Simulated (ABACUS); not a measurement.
Geometry relaxation, with input and output: Sr (part 1 of 3)

The run: geometry relaxation of Sr (1 atom in the cell). Method and program: Kohn-Sham DFT of a periodic cell, PBE, PseudoDojo NC SR 0.5 PBE stringent, no spin polarisation (ABACUS 3.10.1).

The structure derives from an entry of the Crystallography Open Database.

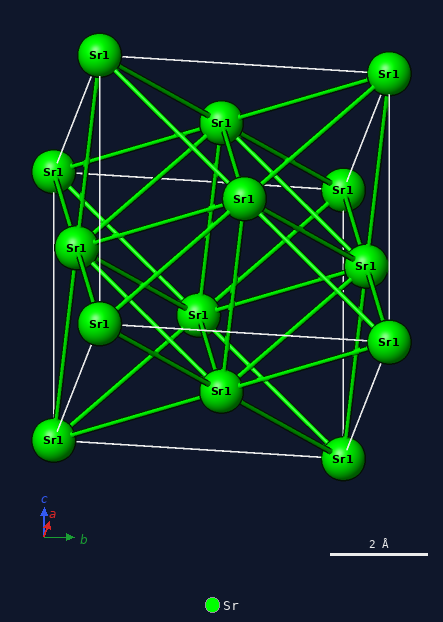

Figure 1. The structure as given in the input (ball-and-stick view of the cell 4 times as large as that of the calculation, set on its symmetry axes, seen at an oblique angle; atoms are numbered from 1 in the order of the input).

**Input**
```
INPUT_PARAMETERS
suffix              Sr
calculation         cell-relax
basis_type          lcao
pseudo_dir          ./
orbital_dir         ./
symmetry            1
dft_functional      pbe
ecutwfc             100
pseudo_rcut         10
nspin               1
nbands              9
ks_solver           genelpa
smearing_method     fd
smearing_sigma      0.00367493
scf_thr             1e-07
scf_nmax            100
mixing_type         broyden
mixing_beta         0.7
cal_force           1
cal_stress          1
out_mul             1
relax_nmax          60
force_thr_ev        0.02
relax_method        cg
out_stru            1
stress_thr          0.2
```

**File STRU**
```
ATOMIC_SPECIES
Sr 87.6200 Sr.upf

NUMERICAL_ORBITAL
Sr_confined-atom_9au_4s3p3d1f.orb

LATTICE_CONSTANT
8.1306083158

LATTICE_VECTORS
0.0000000000 0.7071067812 0.7071067812
0.7071067812 0.0000000000 0.7071067812
0.7071067812 0.7071067812 0.0000000000

ATOMIC_POSITIONS
Cartesian

Sr
0.0
1
0.0000000000 0.0000000000 0.0000000000 1 1 1
```

**File KPT**
```
K_POINTS
0
Gamma
7 7 7 0 0 0
```

Launch command:
```bash
OMP_NUM_THREADS=1 mpirun -np 4 abacus > log
```

**The program's output**
```
ABACUS v3.10.1

               Atomic-orbital Based Ab-initio Computation at UStc

 ------------------------------------------------------------------------------------

 READING GENERAL INFORMATION
                           global_out_dir = OUT.Sr/
                           global_in_card = INPUT
                               pseudo_dir = ./
                              orbital_dir = ./
                                    DSIZE = 4
                                    GSIZE = 1

 READING UNITCELL INFORMATION
                                    ntype = 1
                  lattice constant (Bohr) = 8.13061
              lattice constant (Angstrom) = 4.30253

 READING ATOM TYPE 1
                               atom label = Sr
                      L=0, number of zeta = 4
                      L=1, number of zeta = 3
                      L=2, number of zeta = 3
                      L=3, number of zeta = 1
             number of atom for this type = 1

                        TOTAL ATOM NUMBER = 1
CARTESIAN COORDINATES ( UNIT =       8.130608315800 Bohr ).
    atom                   x                   y                   z     mag                  vx                  vy                  vz
tauc_Sr1            0.0000000000        0.0000000000        0.0000000000  0.0000        0.0000000000        0.0000000000        0.0000000000

                          Volume (Bohr^3) = 380.062
                             Volume (A^3) = 56.3193

 Lattice vectors: (Cartesian coordinate: in unit of a_0)
                   +0           +0.707107           +0.707107
            +0.707107                  +0           +0.707107
            +0.707107           +0.707107                  +0
 Reciprocal vectors: (Cartesian coordinate: in unit of 2 pi/a_0)
            -0.707107           +0.707107           +0.707107
            +0.707107           -0.707107           +0.707107
            +0.707107           +0.707107           -0.707107
 The esolver type has been set to : ksdft_lcao

                PAO radial cut off (Bohr) = 10

 Read in pseudopotential file is Sr.upf
                     pseudopotential type = NC
          exchange-correlation functional = PBE
                 nonlocal core correction = 1
                        valence electrons = 10
                                     lmax = 2
                           number of zeta = 3
                     number of projectors = 6
                           L of projector = 0
                           L of projector = 0
                           L of projector = 1
                           L of projector = 1
                           L of projector = 2
                           L of projector = 2
     initial pseudo atomic orbital number = 5

 SETUP THE ELECTRONS NUMBER
            electron number of element Sr = 10
      total electron number of element Sr = 10
            AUTOSET number of electrons:  = 10
                           occupied bands = 5
                                   NLOCAL = 35
                                   NBANDS = 9
                                   NBANDS = 9
                                   NLOCAL = 35

%%%%%%%%%%%%%%%%%%%%%%%%%%%%%%%%%%%%%%%%%%%%%%%%%%%%%%%%%%%%%%%%%%%%%%%%%%%%%%%%%%%%%%%%%%%%%%%%%%%%%%%%%%
 Warning: the number of valence electrons in pseudopotential > 2 for Sr: [Kr] 5s2
 Pseudopotentials with additional electrons can yield (more) accurate outcomes, but may be less efficient.
 If you're confident that your chosen pseudopotential is appropriate, you can safely ignore this warning.
%%%%%%%%%%%%%%%%%%%%%%%%%%%%%%%%%%%%%%%%%%%%%%%%%%%%%%%%%%%%%%%%%%%%%%%%%%%%%%%%%%%%%%%%%%%%%%%%%%%%%%%%%%

 SETUP THE PLANE WAVE BASIS
 energy cutoff for charge/potential (unit:Ry) = 400
            fft grid for charge/potential = [ 54, 54, 54 ]
                        fft grid division = [ 2, 2, 2 ]
        big fft grid for charge/potential = [ 27, 27, 27 ]
                                     nbxx = 5103
                                     nrxx = 40824

 SETUP PLANE WAVES FOR CHARGE/POTENTIAL
                    number of plane waves = 51445
                         number of sticks = 1813

 PARALLEL PW FOR CHARGE/POTENTIAL
     PROC   COLUMNS(POT)             PW
        1            454          12864
        2            453          12860
        3            453          12861
        4            453          12860
 --------------- sum -------------------
        4           1813          51445
                            number of |g| = 449
                                  max |g| = 669.5
                                  min |g| = 1.5

----------- Double Check Mixing Parameters Begin ------------
mixing_type: broyden
mixing_beta: 0.7
mixing_gg0: 1
mixing_gg0_min: 0.1
mixing_ndim: 8
----------- Double Check Mixing Parameters End ------------

 LATTICE VECTORS: (CARTESIAN COORDINATE: IN UNIT OF A0)
                   +0           +0.707107           +0.707107
            +0.707107                  +0           +0.707107
            +0.707107           +0.707107                  +0
                       right hand lattice = 1
                                   NORM_A = 1
                                   NORM_B = 1
                                   NORM_C = 1
                           ALPHA (DEGREE) = 60
                           BETA  (DEGREE) = 60
                           GAMMA (DEGREE) = 60

 The lattice vectors have been changed (STRU_SIMPLE.cif)

(for optimal symmetric configuration:)
                             BRAVAIS TYPE = 3
                     BRAVAIS LATTICE NAME = 03. Cubic F (face-centered)
                                    ibrav = 3
                                    IBRAV = 3
                                  BRAVAIS = FACE CENTERED CUBIC
                       LATTICE CONSTANT A = 1.41421
Original cell was already a primitive cell.
                        ROTATION MATRICES = 48
              PURE POINT GROUP OPERATIONS = 48
                   SPACE GROUP OPERATIONS = 48
                              POINT GROUP = O_h
               POINT GROUP IN SPACE GROUP = O_h

 SETUP K-POINTS
                                    nspin = 1
                   Input type of k points = Monkhorst-Pack(Gamma)
                                   nkstot = 343
                       right hand lattice = 1
(for reciprocal lattice: )
                             BRAVAIS TYPE = 2
                     BRAVAIS LATTICE NAME = 02. Cubic I (body-centered)
                                    ibrav = 2
                       right hand lattice = 1
(for k-lattice: )
                             BRAVAIS TYPE = 2
                     BRAVAIS LATTICE NAME = 02. Cubic I (body-centered)
                                    ibrav = 2
                       right hand lattice = 1
                        ROTATION MATRICES = 48
                               nkstot_ibz = 20
K-POINTS REDUCTION ACCORDING TO SYMMETRY
     IBZ    DIRECT_X    DIRECT_Y    DIRECT_Z  WEIGHT  ibz2bz
       1  0.00000000  0.00000000  0.00000000  0.0029       0
       2  0.14285714  0.14285714  0.14285714  0.0233       1
       3  0.28571429  0.28571429  0.28571429  0.0233       2
       4  0.42857143  0.42857143  0.42857143  0.0233       3
       5  0.14285714  0.14285714  0.00000000  0.0175       8
       6  0.28571429  0.14285714  0.28571429  0.0700       9
       7  0.42857143  0.28571429  0.42857143  0.0700      10
       8 -0.42857143  0.42857143  0.42857143  0.0700      11
       9  0.42857143  0.28571429  0.28571429  0.0700      12
      10  0.28571429  0.14285714  0.14285714  0.0350      13
      11  0.28571429  0.28571429  0.00000000  0.0175      16
      12  0.42857143  0.42857143  0.14285714  0.0700      17
      13 -0.28571429  0.42857143  0.42857143  0.0700      18
      14 -0.42857143  0.28571429  0.28571429  0.0350      19
      15  0.42857143  0.42857143  0.00000000  0.0175      24
      16 -0.14285714  0.42857143  0.42857143  0.0350      25
      17  0.42857143  0.28571429  0.14285714  0.0700      66
      18 -0.42857143  0.42857143  0.28571429  0.1399      67
      19 -0.42857143  0.42857143  0.14285714  0.0700      74
      20 -0.28571429  0.42857143  0.28571429  0.0700      75

                               nkstot now = 20
[... K-POINTS DIRECT COORDINATES: 20 rows ...]

           k-point number in this process = 20
       minimum distributed K point number = 20
[... stars of the k points ...]

[... K-POINTS CARTESIAN COORDINATES: 20 rows ...]

[... K-POINTS DIRECT COORDINATES: 20 rows ...]

 SETUP PLANE WAVES FOR WAVE FUNCTIONS
     energy cutoff for wavefunc (unit:Ry) = 100
              fft grid for wave functions = [ 54, 54, 54 ]
                    number of plane waves = 7991
                         number of sticks = 517

 PARALLEL PW FOR WAVE FUNCTIONS
     PROC   COLUMNS(POT)             PW
        1            129           1998
        2            129           1998
        3            130           1999
        4            129           1996
 --------------- sum -------------------
        4            517           7991

 SET NONLOCAL PSEUDOPOTENTIAL PROJECTORS
 max number of nonlocal projetors among all species is 6

 -------------------------------------------
 STEP OF RELAXATION : 1
 -------------------------------------------

 SETUP SEARCHING RADIUS FOR PROGRAM TO SEARCH ADJACENT ATOMS
                  longest orb rcut (Bohr) = 9
   longest nonlocal projector rcut (Bohr) = 1.54
                     search radius (Bohr) = 21.1
              searching radius is (Bohr)) = 21.1
         searching radius unit is (Bohr)) = 8.13
                         PeriodicBoundary = 1
                        Radius(unit:lat0) = 2.59
                                   glayer = [ 5, 5, 5 ]
                             glayer_minus = [ 4, 4, 4 ]

Find the coordinate range of the input atom(unit:lat0).
                                  min_tau = [ -5.66, -5.66, -5.66 ]
                                  max_tau = [ 5.66, 5.66, 5.66 ]
                                BoxNumber = [ 9, 9, 9 ]

 SETUP EXTENDED REAL SPACE GRID FOR GRID INTEGRATION
                          real space grid = [ 54, 54, 54 ]
                 big cell numbers in grid = [ 27, 27, 27 ]
             meshcell numbers in big cell = [ 2, 2, 2 ]
                        extended fft grid = [ 37, 37, 37 ]
                dimension of extened grid = [ 102, 102, 102 ]
                            UnitCellTotal = 125
              Atom number in sub-FFT-grid = 1
    Local orbitals number in sub-FFT-grid = 35
                                ParaV.nnr = 17820
                                 init_chg = atomic

 LCAO ALGORITHM --------------- ION=   1  ELEC=   1--------------------------------

 Density error is 0.0208190097105
----------------------------------------------------------
     Energy           Rydberg                 eV
----------------------------------------------------------
 E_KohnSham     -68.4553842028       -931.3832839368
 E_Harris       -68.5326840441       -932.4350022329
 E_Fermi        0.3684075874         5.0124423753
----------------------------------------------------------

 LCAO ALGORITHM --------------- ION=   1  ELEC=   2--------------------------------

 Density error is 0.00856372809296
----------------------------------------------------------
     Energy           Rydberg                 eV
----------------------------------------------------------
 E_KohnSham     -68.4554513078       -931.3841969470
 E_Harris       -68.4813187819       -931.7361419877
 E_Fermi        0.3675603684         5.0009153698
----------------------------------------------------------

 LCAO ALGORITHM --------------- ION=   1  ELEC=   3--------------------------------

 Density error is 0.00101269591997
----------------------------------------------------------
     Energy           Rydberg                 eV
----------------------------------------------------------
 E_KohnSham     -68.4554547292       -931.3842434976
 E_Harris       -68.4571293454       -931.4070278206
 E_Fermi        0.3672797206         4.9970969596
----------------------------------------------------------

 LCAO ALGORITHM --------------- ION=   1  ELEC=   4--------------------------------

 Density error is 0.000126225151253
----------------------------------------------------------
     Energy           Rydberg                 eV
----------------------------------------------------------
 E_KohnSham     -68.4554547415       -931.3842436650
 E_Harris       -68.4563056434       -931.3958207804
 E_Fermi        0.3672666083         4.9969185584
----------------------------------------------------------

 LCAO ALGORITHM --------------- ION=   1  ELEC=   5--------------------------------

 Density error is 1.9262817838e-05
----------------------------------------------------------
     Energy           Rydberg                 eV
----------------------------------------------------------
 E_KohnSham     -68.4554547452       -931.3842437163
 E_Harris       -68.4553234246       -931.3824570071
 E_Fermi        0.3672591963         4.9968177120
----------------------------------------------------------

 LCAO ALGORITHM --------------- ION=   1  ELEC=   6--------------------------------

 Density error is 5.03302974134e-06
----------------------------------------------------------
     Energy           Rydberg                 eV
----------------------------------------------------------
 E_KohnSham     -68.4554547453       -931.3842437174
 E_Harris       -68.4554766459       -931.3845416903
 E_Fermi        0.3672606482         4.9968374665
----------------------------------------------------------

 LCAO ALGORITHM --------------- ION=   1  ELEC=   7--------------------------------

 Density error is 3.52033424942e-07
----------------------------------------------------------
     Energy           Rydberg                 eV
----------------------------------------------------------
 E_KohnSham     -68.4554547453       -931.3842437173
 E_Harris       -68.4554558682       -931.3842589946
 E_Fermi        0.3672605891         4.9968366632
----------------------------------------------------------

 LCAO ALGORITHM --------------- ION=   1  ELEC=   8--------------------------------

 Density error is 2.78563747911e-08
----------------------------------------------------------
     Energy           Rydberg                 eV
----------------------------------------------------------
 E_KohnSham     -68.4554547453       -931.3842437174
 E_KS(sigma->0) -68.4549445391       -931.3773020062
 E_Harris       -68.4554548893       -931.3842456764
 E_band         -10.1227989229       -137.7277450595
 E_one_elec     -25.9866061623       -353.5659154886
 E_Hartree      14.0175921530        190.7191255204
 E_xc           -16.6115641812       -226.0119255570
 E_Ewald        -39.8738561425       -542.5116447698
 E_entropy(-TS) -0.0010204124        -0.0138834224
 E_descf        0.0000000000         0.0000000000
 E_exx          0.0000000000         0.0000000000
 E_Fermi        0.3672605933         4.9968367204
----------------------------------------------------------

 charge density convergence is achieved
 final etot is -931.38424372 eV
 EFERMI = 4.9968367204 eV

 STATE ENERGY(eV) AND OCCUPATIONS    NSPIN == 1
[... levels at 20 further k points ...]

 correction force for each atom along direction 1 is 8.17193e-14
 correction force for each atom along direction 2 is 5.95355e-14
 correction force for each atom along direction 3 is 7.62612e-14
------------------------------------------------------------------------------------------
 TOTAL-FORCE (eV/Angstrom)
------------------------------------------------------------------------------------------
                       Sr1         0.0000000000         0.0000000000         0.0000000000
------------------------------------------------------------------------------------------

----------------------------------------------------------------
 TOTAL-STRESS (KBAR)
```

Timing: the PBE cell relaxation behind this needed 58 s of wall time on 4 MPI ranks of Intel Xeon Platinum 8488C (Sapphire Rapids). The host was shared with other jobs.
